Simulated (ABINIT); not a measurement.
# The band structure of CsBr

CsBr, cubic, space group Pm3̄m (No. 221); a = 4.286 Å. These bands were computed with PBE in ABINIT (a plane-wave cutoff of 517 eV). Dots are the computed points. Zero is the top of the valence band.

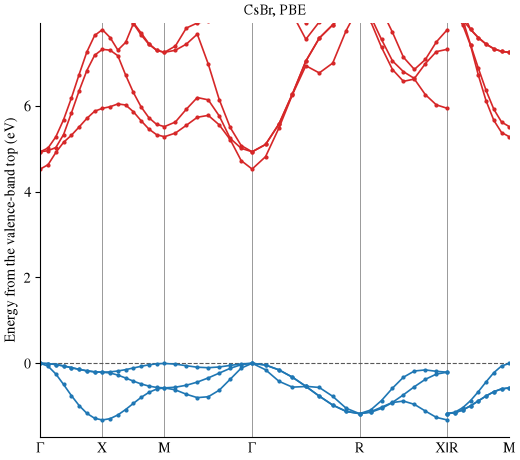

Both band edges lie at Γ on this path. The smallest gap on the path, 4.53 eV, is a vertical one to within 0.01 eV. Another maximum, at M, lies only 4 meV lower. The uppermost set of filled bands, three in number, spans 1.3 eV on these lines. Gaps from PBE tend to fall short of measured ones, often by a third or more. The run leaves out spin–orbit coupling, which splits some of these bands by up to a few tenths of an eV.

```
point  highest filled (eV)  lowest empty (eV)  difference (eV)
    Γ                 0.00               4.53             4.53
    X                −0.21               5.94             6.15
    M                 0.00               5.28             5.28
    R                −1.17               8.34             9.51
```

Some of these levels lie outside the frame of the plot.

Wall times in the study that this comes from, which may hold more runs than are used here (ABINIT, PBE, CsBr, 2 atoms, cutoff 19 Ha), all on 4 MPI ranks of Arm Neoverse N1, shared host:

| run | k-mesh | wall time |
| --- | --- | --- |
| SCF | 6×6×6 | 8.2 s |
| bands | – | 12 s |

Each time is that of one step. Some steps read the files of earlier runs, which need not all be listed here.
